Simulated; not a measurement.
## Single-point calculation of Al

- system: Al (Fm-3m, 1 atom in the cell)
- method: DFT LDA, scalar-relativistic, plane waves, PAW, no spin polarisation

The structure derives from an entry of the Crystallography Open Database. Figures and captions count atoms from 1; the log counts them from 0 in places.

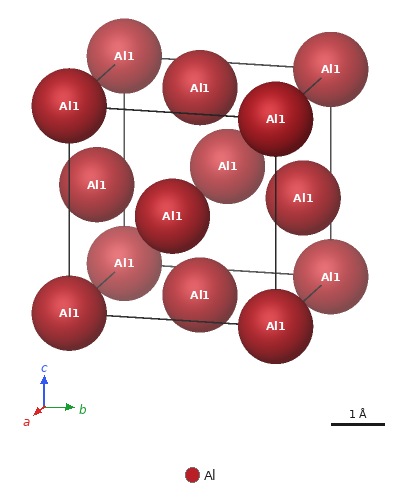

Figure 1. The input geometry (spheres-only view of the cell 4 times as large as that of the calculation, set on its symmetry axes, seen slightly off an axis; atoms are numbered from 1 in the order of the input). An atom can appear more than once, as a periodic image.

## Key numbers

- outcome: converged
- space group (tolerance 0.01 Å): Fm-3m (225)
- electrons treated: 3
- free energy: −512.8643 eV
- Fermi energy: 7.747 eV
- gap on the k-point mesh: none (metallic)
- pressure: −3.64 GPa
- largest force (length of the vector): under 0.001 eV/Å
- hardware: 2 threads of Intel Xeon @ 2.50GHz (Skylake/Cascade Lake), 192 GiB of memory available, shared host
- peak memory: 0.29 GiB

## The input
```yaml
crystal:
  lattice:
    - [0.0, 2.02398, 2.02398]
    - [2.02398, 0.0, 2.02398]
    - [2.02398, 2.02398, 0.0]
  atoms:
    - { symbol: Al, position: [0.0, 0.0, 0.0] }
basis:
  ecutwfc: 420
kpoints:
  mp_grid: { grid: [8, 8, 8] }
hamiltonian:
  xc: lda
scf:
  occupations: { method: gaussian, width: 0.1 }
output:
  forces: true
  stress: true
  eigenvalues: true
```

Launch command:
```bash
dft run input.yaml --threads 2 --pin off --max-ram 5120MiB --backend cpu --events-out ev --progress --plain --runs-dir out
```

## What the program printed
```
Engine: dft, x86_64-unknown-linux-gnu
Pseudopotentials: kind: paw
Pseudopotential: Al, paw, valence charge 3, recommended cutoff 420 eV (normal), Al.paw
Functional definition: SPW92
  exchange = slater_x
  correlation = pw_c
Crystal: 1 atoms, lattice volume = 16.582 Å³
Basis set: ecut = 420 eV, 331 PW (Γ)
Bands: 6, of which v1, the nominal top of the filled ones, is band 2 counted from 1 (1 counted from 0)
Symmetry: 48 space group operations
Space group: Fm-3m (ITA 225), of the structure as read, at distance tolerance 2.6e-5 Å
k-points: 29 of 512
Non-local potential: Al, projectors of the file, l = 0: 2, l = 1: 2, l = 2: 1
PAW form: soft (Blöchl's): semilocal exchange-correlation on the pseudo side does not see the compensation charge
PAW frozen core: Al, regenerated for the run's functional, and the local potential with it (the file was generated under x = pbe(κ = 0.804, μ = 0.2195149727645171), c = pbe(β = 0.06672455060314922))
PAW one-centre angular grid: Al, 110 points (default); XC on 64 Gauss nodes
Initial density: superposition of atomic densities (neutral atoms: chi_scale 0, normalization atom), corrected by the library's trained network
Initial wavefunctions: pseudopotential atomic-orbital guess
Functional: x = slater, c = lda
SCF iter   1: F=—  HF=-512.865091 eV  |F-HF|=—  |Δ(HF+E_count)|=         —  Δρ=3.44e-3  dr2=2.00e-3  ethr=1.77e-3  ⟨swp⟩=4.7  Hψ=1514  notcnv=0
preconditioner: auto → none  [insulator: Δε(μ)=0.436 eV  Ē_g=13.076 eV  σ=0.100 eV  W_gap=0.86  n_scr=0 (ndim 8)  ℏωp=15.8 eV  f_vac=0.000  D(μ)=0.61/eV (n_scr^D=0)  ε∞_Penn≈2.5]
SCF iter   2: F=—  HF=-512.864412 eV  |F-HF|=—  |Δ(HF+E_count)|=   6.79e-4  Δρ=1.54e-3  dr2=3.89e-4  ethr=6.68e-5  ⟨swp⟩=1.0  Hψ=406  notcnv=0
SCF iter   3: F=—  HF=-512.864258 eV  |F-HF|=—  |Δ(HF+E_count)|=   1.54e-4  Δρ=4.10e-5  dr2=1.26e-7  ethr=1.30e-5  ⟨swp⟩=1.9  Hψ=194  notcnv=0
SCF iter   4: F=—  HF=-512.864258 eV  |F-HF|=—  |Δ(HF+E_count)|=   8.00e-7  Δρ=4.66e-6  dr2=1.46e-9  ethr=4.19e-9  ⟨swp⟩=1.3  Hψ=173  notcnv=0
iter 5 did not close the SCF: its close was put off for the readings that it lacked (scf_convergence_deferred on its scf_iter line)
SCF iter   5: F=-512.864258 eV  HF=-512.864258 eV  |F-HF|=3.75e-12  |Δ(HF+E_count)|=  7.84e-10  Δρ=2.72e-7  dr2=4.49e-12  ethr=4.87e-11  ⟨swp⟩=2.1  Hψ=201  notcnv=0
SCF iter   6: F=-512.864258 eV  HF=-512.864258 eV  |F-HF|=1.14e-13  |Δ(HF+E_count)|=  6.37e-12  Δρ=1.12e-8  dr2=2.16e-14  ethr=1.00e-12  ⟨swp⟩=2.4  Hψ=622  notcnv=0
SCF 1 converged in 6 iterations: F = -512.864258 eV  dr2 = 2.16e-14
  greatest PAW one-centre occupation: 0.456 electrons in one spin orbital (limit 2), on the Al atom at site 0 (counted from 0), in its partial waves of l = 0
SCF converged after 6 iterations
Free energy (F): -512.864258 eV
Harris-Foulkes:  -512.864258 eV  (|F-HF|=1.14e-13)
Internal energy: -512.861190 eV  (E = F + TS)
E sigma→0 (E₀):  -512.862724 eV
Entropy (-TS):   -0.003068 eV (-3.068 meV/atom)
Fermi energy:    7.747049 eV
--- Per-component energies (eV) ---
  E_band       = 9.893295
  E_kinetic    = 22.789531
  E_local      = 9.179124  (includes V_loc(G=0)·N_el)
  E_nonlocal   = 10.924743
  E_hartree    = 0.105437
  E_xc         = -39.294195
  E_vxc        = -29.247386  (∫ρ·V_xc dr)
  E_paw        = -443.228588  (= ΣΔE_a)
  E_vpaw       = -3.963587  (= ΣTr[D̂ρ^β])
  E_aug_tail   = -0.000004  (compensation charges beyond the density's cutoff)
  E_ewald      = -73.392955
  E_core_change = 0.055717  (= ΣΔE_core)
  E_smearing   = -0.003068  (= −TS)
  E_closure    = -0.000000  (closes the sum)
  Σ components = -512.864258   (vs F -512.864258, Δ=0.00e0)
--- Forces (eV/Å), atoms counted from 1 ---
  atom   1  Al    -0.00000000     0.00000000    -0.00000000
  max |Σ_I F_I| component: 1.81e-31 eV/Å
--- Stress (GPa, compression-positive) ---
       -3.637006      -0.000000      -0.000000
       -0.000000      -3.637006      -0.000000
        0.000000       0.000000      -3.637006
  P = ⅓ Tr σ = -3.6370 GPa (-36.370 kbar)
--- Band table (eV; the first three rows and the last of 29) ---
  k-point 0: bands = ["-3.3751", "20.1199", "20.1199", "20.1199", "21.5168", "21.5168"]
  k-point 1: bands = ["-2.9533", "15.9084", "19.1800", "19.1800", "22.2518", "23.0122"]
  k-point 2: bands = ["-1.6954", "11.0924", "18.4263", "18.4263", "21.9318", "22.1756"]
  k-point 28: bands = ["6.8699", "6.8699", "7.9024", "8.6503", "23.3057", "23.3057"]
```

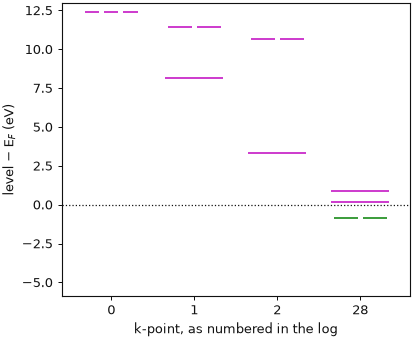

Figure 2. Kohn–Sham levels near the Fermi level (dotted) at the few k-points that the log prints; levels within 0.02 eV of each other stand side by side. The system is metallic on the full mesh.
